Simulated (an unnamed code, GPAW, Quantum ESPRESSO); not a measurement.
**Bands by layer and vacuum level of monolayer YCl**

Aim: the bands that angle-resolved photoemission would see on monolayer YCl, and the vacuum level.

Calculated with the unnamed code, Quantum ESPRESSO 7.5 and GPAW 26.7.0; DFT, PBEsol, plane-wave PAW, default files, scalar-relativistic, in the first sound run; inputs show where later runs differ.

## (1) Set-up

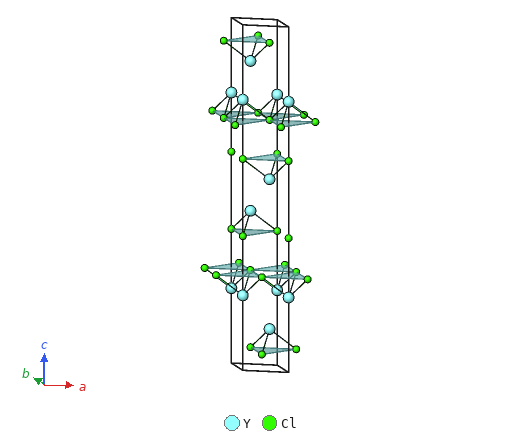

The cell as given, slightly off an axis (yttrium light teal, chlorine green). This picture shows the conventional cell, with its axes. Bonds to atoms that aren't drawn are left out. Some periodic images of atoms are drawn too.

## (2) The crystal that the slab is cut from

The crystal itself, as given and without relaxation, is the reference for what the surface changes.

The input, input.yaml:

```yaml
crystal:
  lattice:
    - [1.87615, 1.0831957075, 9.175]
    - [-1.87615, 1.0831957075, 9.175]
    - [0.0, -2.1663914151, 9.175]
  atoms:
    - { symbol: "Y", position: [0.78317, 0.78317, 0.78317] }
    - { symbol: "Y", position: [0.21683, 0.21683, 0.21683] }
    - { symbol: Cl, position: [0.6117, 0.6117, 0.6117] }
    - { symbol: Cl, position: [0.3883, 0.3883, 0.3883] }
kpoints:
  mp_grid: { grid: [8, 8, 8] }
scf:
  occupations: { method: fermi_dirac, width: 0.02 }
  n_extra_bands: 4
hamiltonian:
  xc: pbesol
  pseudopotentials: { kind: paw }
output:
  forces: true
  stress: true
```

The run is started by

```bash
dft run input.yaml --threads 4 --pin off --max-ram 12288MiB --backend cpu --events-out ev --progress --plain --runs-dir out
```

Numbers of over 12 decimals in the logs are rounded to 6 here.

Output:

```text
basis.fft_grid_basis auto: the FFT boxes are laid along the combinations [[1, 0, -1], [0, 1, -1], [0, 0, 1]] of the cell's own vectors, 3.752, 3.752 and 9.427 Å long. The dense box has 27×27×64 points. Along the cell's own vectors, as sized, it would have 64×64×64, 5.62 times as many. Of the 12 symmetry operations that the crystal satisfies within crystal.symmetry.tolerance (time reversal apart; of a slab, those that [...]
scf.n_extra_bands = 4 over 18 filled bands (N_el = 36.0): the run solves 22 bands
Engine: dft, x86_64-unknown-linux-gnu
Pseudopotentials: kind: paw
Pseudopotential: Y, paw, valence charge 11, recommended cutoff 420 eV (normal), Y.paw
Pseudopotential: Cl, paw, valence charge 7, recommended cutoff 420 eV (normal), Cl.paw
Functional definition: PBEsol
  exchange = pbesol_x
  correlation = pbesol_c
Crystal: 4 atoms, lattice volume = 111.875 Å³
Basis set: ecut = 420 eV, 2197 PW (Γ), FFT grids on a1−a3, a2−a3, a3, exchange–correlation on 54×54×128 points (8 copies of the dense FFT grid, shifted against one another)
Bands: 22, of which v1, the nominal top of the filled ones, is band 18 counted from 1 (17 counted from 0)
Symmetry: 12 space group operations
Space group: R-3m (ITA 166), of the structure as read, at distance tolerance 4.8e-5 Å
k-points: 65 of 512
Non-local potential: Y, projectors of the file, l = 0: 3, l = 1: 2, l = 2: 2, l = 3: 1
Non-local potential: Cl, projectors of the file, l = 0: 2, l = 1: 2, l = 2: 2
PAW form: soft (Blöchl's): semilocal exchange-correlation on the pseudo side does not see the compensation charge
PAW frozen core: Y, regenerated for the run's functional, and the local potential with it (the file was generated under x = pbe(κ = 0.804, μ = 0.219515), c = pbe(β = 0.066725))
PAW frozen core: Cl, regenerated for the run's functional, and the local potential with it (the file was generated under x = pbe(κ = 0.804, μ = 0.219515), c = pbe(β = 0.066725))
PAW one-centre angular grid: Y, 590 points (default); XC on 64 Gauss nodes
PAW one-centre angular grid: Cl, 110 points (default); XC on 64 Gauss nodes
Initial density: superposition of atomic densities (neutral atoms: chi_scale 0, normalization atom), corrected by the library's trained network
Initial wavefunctions: pseudopotential atomic-orbital guess
Functional: x = pbesol(κ = 0.804, μ = 0.123457), c = pbesol(β = 0.046)
SCF iter   1: F=—  HF=-9717.657861 eV  |F-HF|=—  |Δ(HF+E_count)|=         —  Δρ=3.90e-3  dr2=2.11e-2  ethr=1.77e-3  ⟨swp⟩=6.3  Hψ=6430  notcnv=0
preconditioner: auto → LDOS  [metal: Δε(μ)=0.001 eV  Ē_g=5.631 eV  σ=0.020 eV  W_gap=0.01  n_scr=30 (ndim 8)  ℏωp=14.0 eV  f_vac=0.037  D(μ)=15.58/eV (n_scr^D=224)  β→1.0]
SCF iter   2: F=—  HF=-9717.655055 eV  |F-HF|=—  |Δ(HF+E_count)|=   2.81e-3  Δρ=1.49e-3  dr2=2.20e-3  ethr=5.87e-5  ⟨swp⟩=2.0  Hψ=2860  notcnv=0
SCF iter   3: F=—  HF=-9717.655062 eV  |F-HF|=—  |Δ(HF+E_count)|=   7.83e-6  Δρ=3.91e-4  dr2=3.28e-4  ethr=6.10e-6  ⟨swp⟩=2.0  Hψ=2320  notcnv=0
SCF iter   4: F=—  HF=-9717.655013 eV  |F-HF|=—  |Δ(HF+E_count)|=   4.90e-5  Δρ=1.33e-4  dr2=3.67e-5  ethr=9.12e-7  ⟨swp⟩=2.0  Hψ=2327  notcnv=0
SCF iter   5: F=—  HF=-9717.655013 eV  |F-HF|=—  |Δ(HF+E_count)|=   2.20e-7  Δρ=5.06e-5  dr2=1.91e-5  ethr=1.02e-7  ⟨swp⟩=2.9  Hψ=2746  notcnv=0
SCF iter   6: F=—  HF=-9717.655011 eV  |F-HF|=—  |Δ(HF+E_count)|=   2.24e-6  Δρ=3.23e-5  dr2=5.64e-6  ethr=5.30e-8  ⟨swp⟩=1.1  Hψ=1438  notcnv=0
SCF iter   7: F=—  HF=-9717.655010 eV  |F-HF|=—  |Δ(HF+E_count)|=   8.31e-7  Δρ=9.71e-6  dr2=1.75e-7  ethr=1.57e-8  ⟨swp⟩=2.0  Hψ=1804  notcnv=0
SCF iter   8: F=-9717.655010 eV  HF=-9717.655010 eV  |F-HF|=7.97e-9  |Δ(HF+E_count)|=   2.37e-9  Δρ=3.96e-6  dr2=1.65e-8  ethr=2.78e-10  ⟨swp⟩=4.1  Hψ=5115  notcnv=0
SCF 1 converged in 8 iterations: F = -9717.655010 eV  dr2 = 1.65e-8
  greatest PAW one-centre occupation: 0.993 electrons in one spin orbital (limit 2), on the Y atom at site 1 (counted from 0), in its partial waves of l = 0
SCF converged after 8 iterations
Free energy (F): -9717.655010 eV
Harris-Foulkes:  -9717.655010 eV  (|F-HF|=7.97e-9)
Internal energy: -9717.635092 eV  (E = F + TS)
E sigma→0 (E₀):  -9717.645051 eV
Entropy (-TS):   -0.019918 eV (-4.979 meV/atom)
Fermi energy:    7.418206 eV
--- Per-component energies (eV) ---
  E_band       = -302.853262
  E_kinetic    = 931.657155
  E_local      = -1930.293096  (includes V_loc(G=0)·N_el)
  E_nonlocal   = 160.487988
  E_hartree    = 639.001538
  E_xc         = -555.355434
  E_vxc        = -639.051105  (∫ρ·V_xc dr)
  E_paw        = -6830.352566  (= ΣΔE_a)
  E_vpaw       = -103.657119  (= ΣTr[D̂ρ^β])
  E_aug_tail   = 0.000193  (compensation charges beyond the density's cutoff)
  E_ewald      = -2133.235279
  E_core_change = 0.454410  (= ΣΔE_core)
  E_smearing   = -0.019918  (= −TS)
  E_closure    = -0.000000  (closes the sum)
  Σ components = -9717.655010   (vs F -9717.655010, Δ=0.00e0)
--- Forces (eV/Å), atoms counted from 1 ---
  atom   1  Y      0.00000000     0.00000000    -0.12236661
  atom   2  Y      0.00000000    -0.00000000     0.12236661
  atom   3  Cl     0.00000000     0.00000000    -0.00290954
  atom   4  Cl     0.00000000    -0.00000000     0.00290954
  max |Σ_I F_I| component: 1.30e-18 eV/Å
--- Stress (GPa, compression-positive) ---
       -1.480856       0.000000       0.000000
        0.000000      -1.480856      -0.000000
        0.000000      -0.000000       0.922347
  P = ⅓ Tr σ = -0.6798 GPa (-6.798 kbar)
```

Run time: 1.6 s. Hardware: 4 threads of Intel Xeon Platinum 8488C (Sapphire Rapids), shared host; peak memory 0.55 GiB; 5.4 s of CPU time.

This step gave:

```
free energy             : -9717.6550 eV
energy at zero smearing : -9717.6451 eV
smearing term TS        : 0.01992 eV
Fermi energy            : 7.418 eV
symmetry operations     : 12
pressure                : -0.6798 GPa
```

Forces of up to 0.12 eV/Å remain, so this geometry is not at rest at this level.

## (3) Relaxing the atoms

System of this step: YCl. The cell holds 4 atoms: 2 Cl and 2 Y. Its edges and angles: a = 3.752 Å, b = 3.752 Å, c = 21.149 Å, α = 90.0°, β = 90.0°, γ = 120.0°. It derives from YCl. How the cell was made: sheets cut from a layered crystal; 1 sheet. Regions: L1, 1 atom (1 Cl); L2, 1 atom (1 Y); L3, 1 atom (1 Y); rest, 1 atom (1 Cl). Vacuum lies along c.

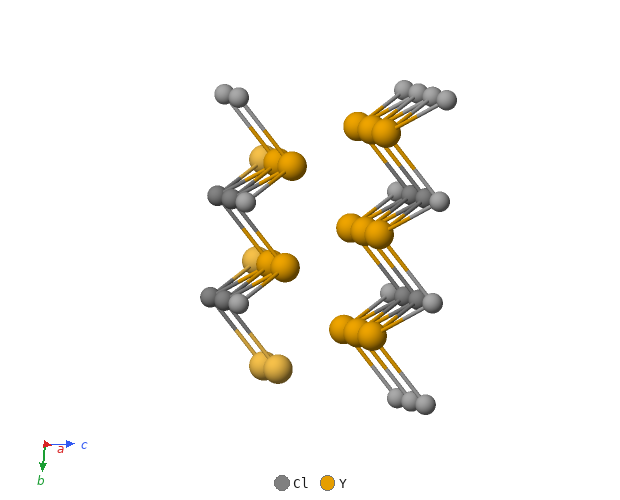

The cell of this step (chlorine grey, yttrium orange). 2×2×1 cells are drawn. Some periodic images of atoms are drawn too.

Levels and vacuum steps follow bond lengths, so the atoms are relaxed first. A dispersion term is on.

The input, input.yaml:

```yaml
crystal:
  lattice:
    - [3.7523, 0.0, 0.0]
    - [-1.87615, 3.249587123, 0.0]
    - [0.0, 0.0, 21.149085]
  atoms:
    - { symbol: Cl, position: [0.333333333, 0.666666667, 0.645374729] }
    - { symbol: "Y", position: [0.0, 0.0, 0.565286311] }
    - { symbol: "Y", position: [0.666666667, 0.333333333, 0.434713689] }
    - { symbol: Cl, position: [0.333333333, 0.666666667, 0.354625271] }
kpoints:
  mp_grid: { grid: [6, 6, 1] }
scf:
  occupations: { method: fermi_dirac, width: 0.02 }
  n_extra_bands: 8
hamiltonian:
  xc: pbesol
  pseudopotentials: { kind: paw }
  dispersion: d3bj
output:
  forces: true
  write_potential: true
  volumetric_format: []
relax:
  f_tol: 0.03
  max_steps: 45
```

Output:

```text
[...]
Crystal: 4 atoms, lattice volume = 257.880 Å³
Basis set: ecut = 420 eV, 5039 PW (Γ), exchange–correlation on 54×54×288 points (8 copies of the dense FFT grid, shifted against one another)
Bands: 26, of which v1, the nominal top of the filled ones, is band 18 counted from 1 (17 counted from 0)
Symmetry: 12 space group operations
[...]
k-points: 7 of 36
[...]
SCF iter   1: F=—  HF=-9718.435625 eV  |F-HF|=—  |Δ(HF+E_count)|=         —  Δρ=2.61e-3  dr2=3.40e-2  ethr=1.77e-3  ⟨swp⟩=7.9  Hψ=973  notcnv=0
[...]
SCF iter   7: F=-9718.430476 eV  HF=-9718.430473 eV  |F-HF|=3.14e-6  |Δ(HF+E_count)|=   1.23e-5  Δρ=3.86e-5  dr2=3.51e-6  ethr=6.25e-8  ⟨swp⟩=12.0  Hψ=1404  notcnv=0
SCF 1 converged in 7 iterations: F = -9718.430476 eV  dr2 = 3.51e-6
[...]
relax step   1: F+E_penalty+E_count = -9718.43047605 eV  Δ(F+E_penalty+E_count) = +0.000e0 eV  max|allowed force component| = 4.798e-2 eV/Å  Δτ_max = 0.0000 Å  (7 SCF iters, dr2 threshold 2.25e-5 eV, accepted)
[...]
iter 1 solved again at ethr=1.30e-4 eV; its pass at ethr=3.10e-3 eV (dr2=4.69e-2 eV) is discarded
[...]
SCF iter   9: F=-9718.364613 eV  HF=-9718.364613 eV  |F-HF|=1.35e-7  |Δ(HF+E_count)|=   3.61e-7  Δρ=4.20e-6  dr2=2.93e-8  ethr=2.78e-10  ⟨swp⟩=10.0  Hψ=1180  notcnv=0
SCF 2 converged in 9 iterations: F = -9718.364613 eV  dr2 = 2.93e-8
relax step   2: F+E_penalty+E_count = -9718.36461286 eV  Δ(F+E_penalty+E_count) = +6.586e-2 eV  max|allowed force component| = 6.273e-1 eV/Å  Δτ_max = 0.1098 Å  (9 SCF iters, rejected (line search))
SCF iter   1: F=—  HF=-9718.436473 eV  |F-HF|=—  |Δ(HF+E_count)|=         —  Δρ=3.11e-3  dr2=4.47e-2  ethr=1.14e-3  ⟨swp⟩=4.9  Hψ=544  notcnv=0  defer=10
[...]
SCF iter   9: F=-9718.430775 eV  HF=-9718.430775 eV  |F-HF|=4.47e-7  |Δ(HF+E_count)|=   9.54e-7  Δρ=7.87e-6  dr2=9.08e-8  ethr=2.78e-10  ⟨swp⟩=8.4  Hψ=1269  notcnv=0
SCF 3 converged in 9 iterations: F = -9718.430775 eV  dr2 = 9.08e-8
relax step   3: F+E_penalty+E_count = -9718.43077513 eV  Δ(F+E_penalty+E_count) = -2.991e-4 eV  max|allowed force component| = 5.893e-3 eV/Å  Δτ_max = 0.0058 Å  (9 SCF iters, accepted)
NSCF: frozen V_eff on 7 k-points
the band table was solved once a step of the walk had ended and its energy, with any forces and stress, was formed, with the checks that follow a solve (1206 applications of the Hamiltonian). They found nothing against the state; the energy, forces and stress were not computed again (output.eigenvalues in the input reference)
WARN: The input density's exchange-correlation potential varies sharply where the density is thin. Do not read a vacuum level from v_tot or v_xc, or from such a field of the output density. On a cell that repeats whose density bears no net charge and no dipole along the vacuum's axis use v_es (v_loc + v_h of the components); under efield.dipole_correction with no amplitude use v_es + v_field, which holds any external [...]
SCF converged after 9 iterations
Free energy (F): -9718.430775 eV
[...]
Internal energy: -9718.411301 eV  (E = F + TS)
E sigma→0 (E₀):  -9718.421038 eV
Entropy (-TS):   -0.019474 eV (-4.868 meV/atom)
Fermi energy:    0.594922 eV
[...]
--- Forces (eV/Å), atoms counted from 1 ---
  atom   1  Cl     0.00000000     0.00000000    -0.00122220
  atom   2  Y      0.00000000     0.00000000     0.00589277
  atom   3  Y      0.00000000    -0.00000000    -0.00589277
  atom   4  Cl    -0.00000000    -0.00000000     0.00122220
  max |Σ_I F_I| component: 8.67e-19 eV/Å
--- Band table (eV; the first three rows and the last of 7) ---
  k-point 0: bands = [... 14 lower, -3.5533, -3.5533, -1.2717, 0.5081, 2.3393, 2.3393, 2.5519, 2.9417, ... 4 higher]
  k-point 1: bands = [... 14 lower, -3.6519, -3.6236, -0.9864, 0.5700, 1.6410, 2.5095, 2.5560, 2.9763, ... 4 higher]
  k-point 2: bands = [... 14 lower, -3.7953, -3.7697, -0.4738, 0.5264, 0.8630, 2.0218, 2.9231, 3.8657, ... 4 higher]
  k-point 6: bands = [... 14 lower, -4.1220, -4.0977, 0.2324, 0.5922, 0.5922, 3.0831, 3.0831, 3.5920, ... 4 higher]
--- Relaxed structure (3 steps of the walk, 2 accepted, 0 SCFs on fresh bases) ---
  F+E_penalty+E_count = -9718.43077513 eV   max|allowed force component| = 5.893e-3 eV/Å
  atoms:
    - { symbol: Cl, position: [0.333333, 0.666667, 0.645642] }
    - { symbol: Y, position: [4.7740025650137625e-18, 1.394412737617181e-17, 0.565562] }
    - { symbol: Y, position: [0.666667, 0.333333, 0.434438] }
    - { symbol: Cl, position: [0.333333, 0.666667, 0.354358] }
```

Elapsed: 2.4 s, on 4 threads; peak memory 0.63 GiB; 8.2 s of CPU time.

Relaxation path:

```
step  energy less that of the first step (eV)  largest force component (eV/Å)
   1                                   0.0000                          0.0480
   2                                   0.0659                          0.6273
   3                                  -0.0003                          0.0059
```

Relaxation step 2 was tried and not accepted.

Forces are held to the 12 operations that the run works with; a distortion that breaks them can't arise in this run.

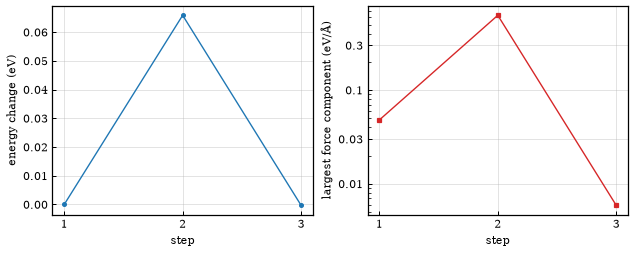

Energy and largest force along the relaxation.

The relaxed structure:

```cif
data_structure
_symmetry_space_group_name_H-M 'P 1'
_symmetry_Int_Tables_number 1
_cell_length_a 3.7523
_cell_length_b 3.7523
_cell_length_c 21.1491
_cell_angle_alpha 90.000
_cell_angle_beta 90.000
_cell_angle_gamma 120.000
_cell_volume 257.88
loop_
_atom_site_label
_atom_site_type_symbol
_atom_site_fract_x
_atom_site_fract_y
_atom_site_fract_z
_atom_site_occupancy
Cl1 Cl 0.33333 0.66667 0.64564 1
Y2 Y 0.00000 0.00000 0.56556 1
Y3 Y 0.66667 0.33333 0.43444 1
Cl4 Cl 0.33333 0.66667 0.35436 1
```

This step gave:

```yaml
free_energy: -9718.4308 eV
energy_at_zero_smearing: -9718.4210 eV
smearing_term_ts: 0.01947 eV
fermi_energy: 0.5949 eV
work_function_upper_face: 4.628 eV
work_function_lower_face: 4.628 eV
```

(Continued in part 2 of 8.)

[Logs are printed without paths, hosts, clocks, repeated set-up lines and the standing remarks that a program may print on its own settings, such as how far it seeks lower states.]

[Hosts, paths, dates, database ids (printed as entryN), source tags and the programs' standing remarks are cut or masked in the printed files.]

[Maps of the electrostatic potential energy from the unnamed code leave out the sawtooth potential of an applied field or a dipole correction, so their vacuum need not be flat; work functions include it.]
